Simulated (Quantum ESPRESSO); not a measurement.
# Structure of Sn₂Ir

Sn₂Ir, cubic, space group Fm3̄m (No. 225), with a = 6.334 Å. Cell and atoms were relaxed with vdW-DF in Quantum ESPRESSO.

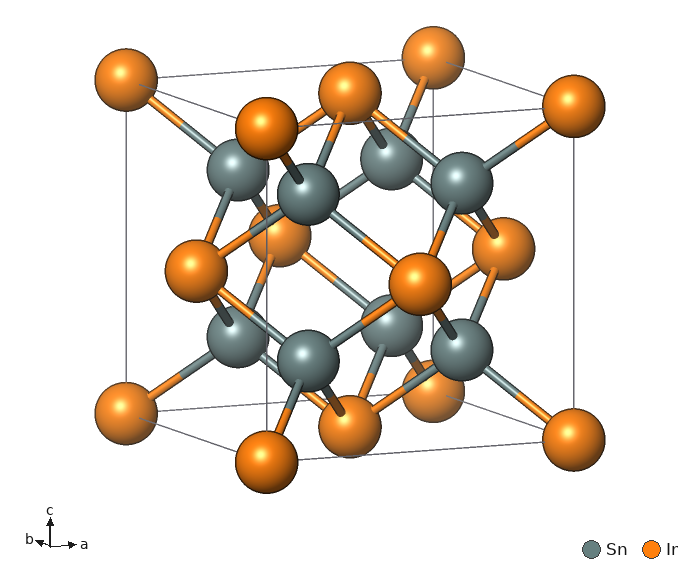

The frame is the conventional cell.

Around each Sn lie four Ir, at the corners of a regular tetrahedron, 2.74 Å away. Around each Ir lie eight Sn, at the corners of a regular cube, 2.74 Å away.

With 4 formula units in a cell of 254.2 Å³ the density is 11.23 g/cm³.

Run time: 89 s on 4 MPI ranks of Arm Neoverse V1, shared host (Quantum ESPRESSO's pw.x, cell relaxation, vdW-DF-cx, Sn2Ir, 3 atoms, k-mesh 8×8×8, cutoff 612.3 eV).

[This study's Quantum ESPRESSO runs used version 7.5.]
